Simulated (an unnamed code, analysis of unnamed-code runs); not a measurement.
# V_F in ScOF (P2_1/c), charge +1

One charge state (+1) of a vacancy in ScOF (P2_1/c), run in a cell of 96 host atoms with 1 F taken out.

Calculated with the unnamed code; plane-wave PAW DFT, PBEsol; relaxation and single points of a defect supercell at fixed charge in a uniform background.

### Step 1. The structure

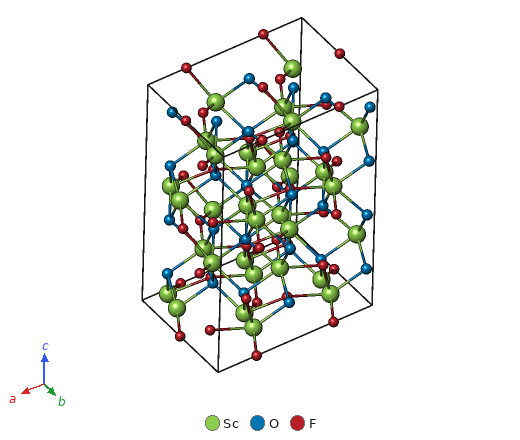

The starting structure, seen slightly off an axis (scandium green, oxygen blue, fluorine red). Bonds to atoms that aren't drawn are left out. Some periodic images of atoms are drawn too.

The cell holds 95 atoms: 32 Sc, 32 O and 31 F. Cell: a = 10.308 Å, b = 11.472 Å, c = 10.427 Å, α = 94.5°, β = 100.0°, γ = 63.3°. It derives from ScOF (space group P2_1/c). Nearest the centre at fractional (0.140, 0.664, 0.330): Sc6 at 2.12 Å, Sc7 at 2.19 Å, Sc49 at 2.26 Å, O59 at 2.54 Å, F20 at 2.56 Å, F22 at 2.72 Å, F46 at 2.72 Å, F18 at 2.76 Å. The cell carries charge +1.

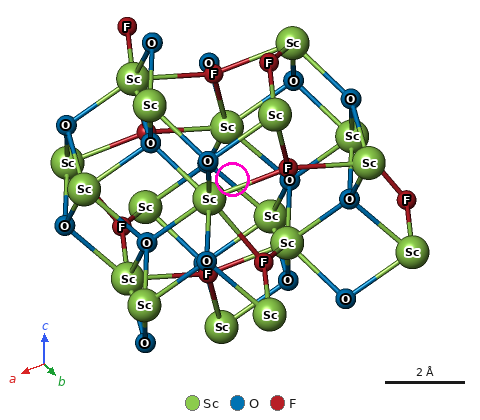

The atoms within 5 Å of the centre. A ring marks the centre wherever it is empty.

The host's dielectric constants go in as inputs: principal values (3.32, 3.97, 4.06) for the electrons alone, principal values (9.11, 14.46, 15.47) with the ions, from a response run on this crystal (DFPT, PBEsol) at that run's own cell.

The cell's shortest repeat is 10.3 Å.

### Step 2. Relaxation, PBEsol

Each atom starts 0.08 Å or so off its site in a random direction. Forces are taken at the zone centre alone. The cell holds 1 electron fewer than the neutral one, with a uniform background that keeps it neutral on the whole.

qp1.relax_smeared/input.yaml reads:

```yaml
crystal:
  lattice:
    - [5.15376289, 0.0, -0.00558087]
    - [5.15376289, 10.24897956, -0.00558087]
    - [-0.8992495, 0.0, 5.13529377]
  atoms:
    - { symbol: Sc, position: [0.45571843, 0.23601029, 0.28803466] }
    - { symbol: Sc, position: [0.95571843, 0.73601029, 0.28803466] }
    - { symbol: Sc, position: [0.32226099, 0.98601029, 0.21196534] }
    - { symbol: Sc, position: [0.82226099, 0.48601029, 0.21196534] }
    - { symbol: Sc, position: [0.04428157, 0.26398971, 0.71196534] }
    - { symbol: Sc, position: [0.54428157, 0.76398971, 0.71196534] }
    - { symbol: Sc, position: [0.17773901, 0.51398971, 0.78803466] }
    - { symbol: Sc, position: [0.67773901, 0.01398971, 0.78803466] }
    - { symbol: O, position: [0.17059756, 0.37310332, 0.01194354] }
    - { symbol: O, position: [0.67059756, 0.87310332, 0.01194354] }
    - { symbol: O, position: [0.3331958, 0.12310332, 0.48805646] }
    - { symbol: O, position: [0.8331958, 0.62310332, 0.48805646] }
    - { symbol: O, position: [0.32940244, 0.12689668, 0.98805646] }
    - { symbol: O, position: [0.82940244, 0.62689668, 0.98805646] }
    - { symbol: O, position: [0.1668042, 0.37689668, 0.51194354] }
    - { symbol: O, position: [0.6668042, 0.87689668, 0.51194354] }
    - { symbol: F, position: [0.27910227, 0.66363109, 0.65905992] }
    - { symbol: F, position: [0.77910227, 0.16363109, 0.65905992] }
    - { symbol: F, position: [0.14363556, 0.91363109, 0.84094008] }
    - { symbol: F, position: [0.64363556, 0.41363109, 0.84094008] }
    - { symbol: F, position: [0.22089773, 0.83636891, 0.34094008] }
    - { symbol: F, position: [0.72089773, 0.33636891, 0.34094008] }
    - { symbol: F, position: [0.35636444, 0.58636891, 0.15905992] }
    - { symbol: F, position: [0.85636444, 0.08636891, 0.15905992] }
  supercell: [2, 1, 2]
  defects: [{ vacancy: 16 }]
total_charge: 1
basis:
  ecutwfc: 420
  xc_grid: 2
hamiltonian:
  xc: pbesol
kpoints:
  mp_grid: { grid: [1, 1, 1] }
scf:
  occupations: { method: fermi_dirac, width: 0.01 }
  max_iter: 80
output:
  forces: true
  charged_corrections:
    epsilon: [[3.33, 0.0, -0.09], [0.0, 4.06, 0.0], [-0.09, 0.0, 3.96]]
    static_epsilon: [[9.23, 0.0, -0.78], [0.0, 15.47, 0.0], [-0.78, 0.0, 14.34]]
relax:
  f_tol: 0.01
  max_steps: 80
  random_displacement: { amplitude: 0.08, seed: 7 }
checkpoint:
  write: "../qp1.relax_smeared.run"
  compress: false
  write_wavefunctions: true
  write_every: 100000
```

On the command line:

```console
$ dft run input.yaml --threads 4 --pin off --max-ram 7536MiB --backend cpu --events-out ev --progress --plain --runs-dir out
```

Numbers of over 12 decimals in the logs are rounded to 6 here.

What it wrote:

```text
[... repeated set-up lines and file paths are left out, and long positions are rounded to six places ...]
Engine: dft, x86_64-unknown-linux-gnu
Pseudopotentials: kind: paw
Pseudopotential: Sc, paw, valence charge 11, recommended cutoff 420 eV (normal), Sc.paw
Pseudopotential: O, paw, valence charge 6, recommended cutoff 420 eV (normal), O.paw
Pseudopotential: F, paw, valence charge 7, recommended cutoff 420 eV (normal), F.paw
Functional definition: PBEsol
  exchange = pbesol_x
  correlation = pbesol_c
Crystal: 95 atoms, lattice volume = 1084.796 Å³
Basis set: ecut = 420 eV, 21205 PW (Γ), exchange–correlation on 144×160×144 points (8 copies of the dense FFT grid, shifted against one another)
Bands: 475, of which v1, the nominal top of the filled ones, is band 380 counted from 1 (379 counted from 0)
Symmetry: 1 space group operations
k-points: 1
Non-local potential: Sc, projectors of the file, l = 0: 3, l = 1: 2, l = 2: 3, l = 3: 1
Non-local potential: O, projectors of the file, l = 0: 2, l = 1: 2, l = 2: 1
Non-local potential: F, projectors of the file, l = 0: 2, l = 1: 2, l = 2: 1
PAW form: soft (Blöchl's): semilocal exchange-correlation on the pseudo side does not see the compensation charge
PAW frozen core: Sc, regenerated for the run's functional, and the local potential with it (the file was generated under x = pbe(κ = 0.804, μ = 0.219515), c = pbe(β = 0.066725))
PAW frozen core: O, regenerated for the run's functional, and the local potential with it (the file was generated under x = pbe(κ = 0.804, μ = 0.219515), c = pbe(β = 0.066725))
PAW frozen core: F, regenerated for the run's functional, and the local potential with it (the file was generated under x = pbe(κ = 0.804, μ = 0.219515), c = pbe(β = 0.066725))
PAW one-centre angular grid: Sc, 590 points (default); XC on 64 Gauss nodes
PAW one-centre angular grid: O, 110 points (default); XC on 64 Gauss nodes
PAW one-centre angular grid: F, 110 points (default); XC on 64 Gauss nodes
Initial density: superposition of atomic densities (neutral atoms scaled as one to the charged cell's electrons: chi_scale 0, normalization atom), corrected by the library's trained network
Initial wavefunctions: pseudopotential atomic-orbital guess
Functional: x = pbesol(κ = 0.804, μ = 0.123457), c = pbesol(β = 0.046)
SCF iter   1: F=—  HF=-110523.258169 eV  |F-HF|=—  |Δ(HF+E_count)|=         —  Δρ=1.42e-2  dr2=2.07e0  ethr=1.77e-3  ⟨swp⟩=5.0  Hψ=1693  notcnv=0  defer=46
preconditioner: auto → Resta (q_TF=auto, 2.571 Å⁻¹)  ε∞=3.9  [insulator: Δε(μ)=2.362 eV  Ē_g=17.457 eV  σ=0.010 eV  W_gap=1.00  n_scr=322 (ndim 8)  ℏωp=29.7 eV  f_vac=0.065  D(μ)=0.00/eV (n_scr^D=0)  ε∞_Penn≈3.9]
SCF iter   2: F=—  HF=-110522.823628 eV  |F-HF|=—  |Δ(HF+E_count)|=   4.35e-1  Δρ=4.75e-3  dr2=2.81e-1  ethr=2.72e-4  ⟨swp⟩=2.0  Hψ=773  notcnv=0  defer=90
SCF iter   3: F=—  HF=-110522.781939 eV  |F-HF|=—  |Δ(HF+E_count)|=   4.17e-2  Δρ=1.81e-3  dr2=8.18e-2  ethr=3.70e-5  ⟨swp⟩=2.0  Hψ=591  notcnv=0  defer=90
SCF iter   4: F=—  HF=-110522.777501 eV  |F-HF|=—  |Δ(HF+E_count)|=   4.44e-3  Δρ=1.20e-3  dr2=2.06e-2  ethr=1.08e-5  ⟨swp⟩=3.0  Hψ=774  notcnv=0  defer=90
SCF iter   5: F=—  HF=-110522.777461 eV  |F-HF|=—  |Δ(HF+E_count)|=   4.04e-5  Δρ=3.96e-4  dr2=2.46e-3  ethr=2.71e-6  ⟨swp⟩=3.0  Hψ=739  notcnv=0  defer=90
SCF iter   6: F=—  HF=-110522.780726 eV  |F-HF|=—  |Δ(HF+E_count)|=   3.26e-3  Δρ=1.62e-4  dr2=3.30e-4  ethr=3.23e-7  ⟨swp⟩=3.0  Hψ=829  notcnv=0  defer=90
SCF iter   7: F=—  HF=-110522.781009 eV  |F-HF|=—  |Δ(HF+E_count)|=   2.84e-4  Δρ=9.57e-5  dr2=8.98e-5  ethr=4.35e-8  ⟨swp⟩=2.0  Hψ=734  notcnv=0  defer=90
SCF iter   8: F=—  HF=-110522.781041 eV  |F-HF|=—  |Δ(HF+E_count)|=   3.17e-5  Δρ=2.96e-5  dr2=9.54e-6  ethr=1.18e-8  ⟨swp⟩=2.0  Hψ=734  notcnv=0  defer=90
SCF iter   9: F=-110522.781051 eV  HF=-110522.781050 eV  |F-HF|=4.73e-7  |Δ(HF+E_count)|=   9.21e-6  Δρ=9.20e-6  dr2=8.99e-7  ethr=3.29e-10  ⟨swp⟩=4.0  Hψ=1416  notcnv=0
SCF 1 converged in 9 iterations: F = -110522.781051 eV  dr2 = 8.99e-7
  greatest PAW one-centre occupation: 0.998 electrons in one spin orbital (limit 2), on the Sc atom at site 25 (counted from 0), in its partial waves of l = 0
relax step   1: F+E_penalty+E_count = -110522.78105084 eV  Δ(F+E_penalty+E_count) = +0.000e0 eV  max|allowed force component| = 3.610e0 eV/Å  Δτ_max = 0.0000 Å  (9 SCF iters, dr2 threshold 2.50e-6 eV, accepted)
[... the SCF cycles and remarks between the steps are left out from here to the last step ...]
relax step   2: F+E_penalty+E_count = -110526.59819966 eV  Δ(F+E_penalty+E_count) = -3.817e0 eV  max|allowed force component| = 9.440e-1 eV/Å  Δτ_max = 0.1997 Å  (7 SCF iters, dr2 threshold 1.00e-4 eV, accepted)
relax step   3: F+E_penalty+E_count = -110527.62253860 eV  Δ(F+E_penalty+E_count) = -1.024e0 eV  max|allowed force component| = 1.373e-1 eV/Å  Δτ_max = 0.1629 Å  (7 SCF iters, dr2 threshold 5.57e-5 eV, accepted)
relax step   4: F+E_penalty+E_count = -110527.63900021 eV  Δ(F+E_penalty+E_count) = -1.646e-2 eV  max|allowed force component| = 6.820e-2 eV/Å  Δτ_max = 0.0446 Å  (7 SCF iters, dr2 threshold 1.18e-6 eV, accepted)
relax step   5: F+E_penalty+E_count = -110527.64256144 eV  Δ(F+E_penalty+E_count) = -3.561e-3 eV  max|allowed force component| = 8.010e-3 eV/Å  Δτ_max = 0.0131 Å  (6 SCF iters, dr2 threshold 2.91e-7 eV, accepted)
iter 1 solved again at ethr=3.93e-11 eV; its pass at ethr=3.10e-3 eV (dr2=2.98e-7 eV) is discarded
SCF iter   1: F=—  HF=-110527.642195 eV  |F-HF|=—  |Δ(HF+E_count)|=         —  Δρ=6.73e-6  dr2=3.01e-7  ethr=3.93e-11  ⟨swp⟩=2.0  Hψ=1360  notcnv=0  defer=89
SCF iter   2: F=—  HF=-110527.642562 eV  |F-HF|=—  |Δ(HF+E_count)|=   3.66e-4  Δρ=2.96e-6  dr2=8.87e-8  ethr=1.32e-11  ⟨swp⟩=3.0  Hψ=1646  notcnv=0
SCF iter   3: F=-110527.642562 eV  HF=-110527.642562 eV  |F-HF|=2.51e-8  |Δ(HF+E_count)|=   3.17e-8  Δρ=1.62e-6  dr2=3.44e-8  ethr=1.17e-11  ⟨swp⟩=2.0  Hψ=1373  notcnv=0
SCF 6 converged in 3 iterations: F = -110527.642562 eV  dr2 = 3.44e-8
relax step   6: F+E_penalty+E_count = -110527.64256156 eV  Δ(F+E_penalty+E_count) = -1.168e-7 eV  max|allowed force component| = 8.005e-3 eV/Å  Δτ_max = 0.0000 Å  (3 SCF iters, accepted)
NSCF: frozen V_eff on 1 k-points
the band table was solved once a step of the walk had ended and its energy, with any forces and stress, was formed, with the checks that follow a solve (1770 applications of the Hamiltonian). They found nothing against the state; [...]
SCF converged after 3 iterations
Free energy (F): -110527.642562 eV
Harris-Foulkes:  -110527.642562 eV  (|F-HF|=2.51e-8)
Internal energy: -110527.642562 eV  (E = F + TS)
E sigma→0 (E₀):  -110527.642562 eV
Fermi energy:    9.622674 eV
--- Per-component energies (eV) ---
  E_band       = -5682.152769
  E_kinetic    = 20451.340266
  E_local      = -52538.908555  (includes V_loc(G=0)·N_el)
  E_nonlocal   = 6363.808466
  E_hartree    = 18604.214341
  E_xc         = -8148.926699
  E_vxc        = -10347.388720  (∫ρ·V_xc dr)
  E_paw        = -40659.275405  (= ΣΔE_a)
  E_vpaw       = -6819.572830  (= ΣTr[D̂ρ^β])
  E_aug_tail   = 0.143081  (compensation charges beyond the density's cutoff)
  E_ewald      = -54606.611793
  E_core_change = 6.573736  (= ΣΔE_core)
  E_smearing   = -0.000000  (= −TS)
  E_closure    = -0.000000  (closes the sum)
  E_deformation_potential = 17.735487  (in the stress; not in F)
  Σ components = -110527.642562   (vs F -110527.642562, Δ=0.00e0)
--- Forces (eV/Å), atoms counted from 1 ---
  atom   1  Sc    -0.00125875    -0.00265419    -0.00189746
  atom   2  Sc    -0.00005049    -0.00014372     0.00156550
  [... 3 atoms left out ...]
  atom   6  Sc     0.00212294     0.00352493    -0.00124694
  atom   7  Sc    -0.00013181    -0.00088685     0.00048556
  [... 6 atoms left out ...]
  atom  14  O     -0.00157886    -0.00202787     0.00263794
  [... 3 atoms left out ...]
  atom  18  F     -0.00181213     0.00071299    -0.00068910
  atom  19  F     -0.00151520     0.00008870     0.00054201
  atom  20  F     -0.00800456    -0.00067404    -0.00007803
  [... 1 atom left out ...]
  atom  22  F      0.00142470    -0.00191625    -0.00378837
  [... 23 atoms left out ...]
  atom  46  F      0.00007658     0.00060698    -0.00198428
  [... 2 atoms left out ...]
  atom  49  Sc     0.00253234     0.00319736     0.00030423
  [... 9 atoms left out ...]
  atom  59  O      0.00124330     0.00060101     0.00076126
  [... 36 atoms left out ...]
  max |Σ_I F_I| component: 4.00e-5 eV/Å
--- Charged-cell corrections in eV (Makov–Payne, q = +1.000 e, ε = [[9.230, 0.000, -0.780], [0.000, 15.470, 0.000], [-0.780, 0.000, 14.340]]) ---
  F (periodic)     = -110527.642562  (uncorrected; the corrections below are reported, never added to it)
  E_corr1          = +0.157774  (monopole, q²α_M/2ε̄L, of the cell on which ε is isotropic)
  F Makov-Payne    = -110527.484788  (F + E_corr1; no measured alignment; for a localised charge, not one spread in a band: unchecked)
  no potential alignment in this run, which stands beside a crystal: run the host's input off dft write-host-input, and read the two finished runs by dft place-levels (neither reads a slab, a wire or a sheet, whose cell leaves a vacuum)
--- Band table (eV) ---
  k-point 0: bands = ["-39.6839", "-39.6102", "-39.6011", "-39.5611", [... 467 left out ...] "13.9024", "13.9158", "13.9350", "14.0166"]
--- Relaxed structure (6 steps of the walk, 6 accepted, 0 SCFs on fresh bases) ---
  F+E_penalty+E_count = -110527.64256156 eV   max|allowed force component| = 8.005e-3 eV/Å
  atoms:
    - { symbol: Sc, position: [0.227934, 0.235839, 0.145335] }
    - { symbol: Sc, position: [0.481814, 0.734778, 0.142616] }
    [... 3 atoms left out ...]
    - { symbol: Sc, position: [0.282823, 0.771660, 0.358805] }
    - { symbol: Sc, position: [0.089856, 0.502574, 0.402170] }
    [... 6 atoms left out ...]
    - { symbol: O, position: [0.414129, 0.629204, 0.492942] }
    [... 3 atoms left out ...]
    - { symbol: F, position: [0.078726, 0.898293, 0.424903] }
    - { symbol: F, position: [0.316329, 0.425959, 0.410855] }
    - { symbol: F, position: [0.117664, 0.824223, 0.186406] }
    [... 1 atom left out ...]
    - { symbol: F, position: [0.177395, 0.588426, 0.085655] }
    [... 23 atoms left out ...]
    - { symbol: F, position: [0.174335, 0.599474, 0.561321] }
    [... 2 atoms left out ...]
    - { symbol: Sc, position: [0.972426, 0.742023, 0.132043] }
    [... 9 atoms left out ...]
    - { symbol: O, position: [0.943457, 0.624237, 0.250747] }
    [... 36 atoms left out ...]
```

The job ended after 33 s (4 threads of Intel Xeon 6975P-C (Granite Rapids), shared host; peak memory 1.9 GiB; 2 min of CPU time).

Step by step:

```
step  energy less that of the first step (eV)  largest force component (eV/Å)
   1                                   0.0000                          3.6096
   2                                  -3.8171                          0.9440
   3                                  -4.8415                          0.1373
   4                                  -4.8579                          0.0682
   5                                  -4.8615                          0.0080
   6                                  -4.8615                          0.0080
```

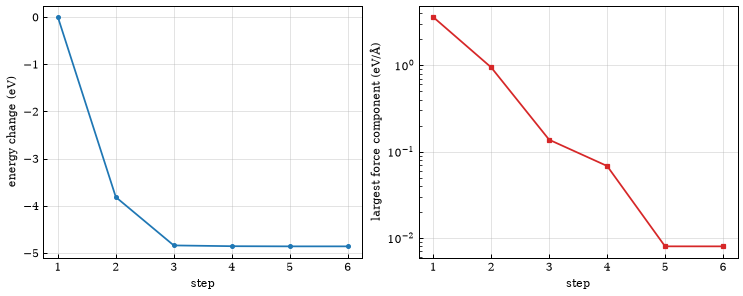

Energy and largest force along the relaxation.

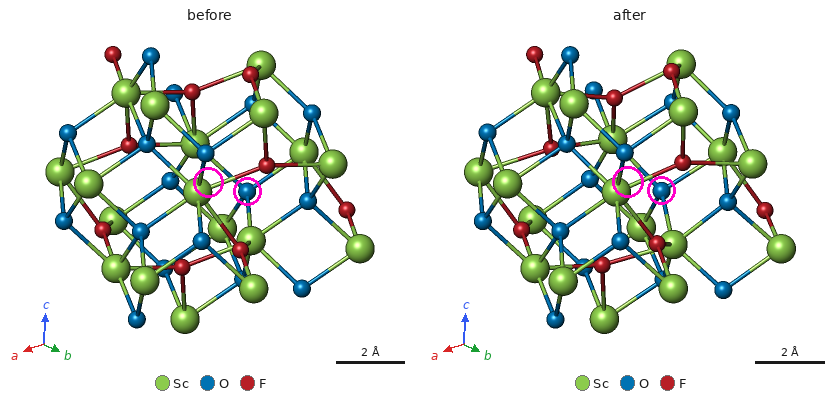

Before and after: the atoms that start within 5 Å of the centre. O59, which moves most, is ringed if it is among them. A ring with no atom in it marks the empty centre.

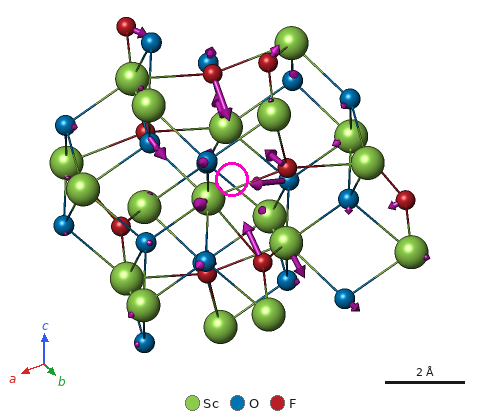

Displacements in the relaxation from the typed sites near the centre, exaggerated, the mean shift taken out; the longest in the cell stands for 0.27 Å. A ring marks the centre wherever it is empty.

The atoms that moved most (Å, from the sites as typed, ahead of the random displacement, the mean shift of all atoms taken out):

```
atom      dx      dy      dz  length
 O59   0.264   0.016   0.069   0.274
 F46   0.054   0.138  -0.187   0.239
 F20  -0.023  -0.120   0.164   0.205
 F19   0.018   0.131  -0.098   0.164
 Sc6   0.138   0.083   0.029   0.164
 F18  -0.022  -0.153   0.046   0.161
 Sc7  -0.070  -0.113   0.084   0.157
Sc49  -0.010   0.066  -0.122   0.139
```

The largest force component ends at 0.0080 eV/Å, within the tolerance of 0.01 eV/Å. The energy fell by 4.86 eV, counted from the randomly displaced start.

Neighbours of the ideal centre at the end:

```
atom  distance (Å)
 O59         2.270
 Sc6         2.289
 Sc7         2.335
 F20         2.369
Sc49         2.384
 F46         2.500
 F19         2.614
 F18         2.629
 F22         2.658
```

(Continued in part 2 of 2.)

[Logs are printed without paths, hosts, clocks, repeated set-up lines and the standing remarks that a program may print on its own settings, such as how far it seeks lower states.]

[Hosts, paths, dates, database ids (printed as entryN), source tags and the programs' standing remarks are cut or masked in the printed files.]

[A defect's name tells the site on which it was built; relaxed atoms can leave that site.]

[For some hosts the program warned that the k-mesh of the response run may be too coarse for force constants and the static dielectric constant; such warnings are not shown here.]
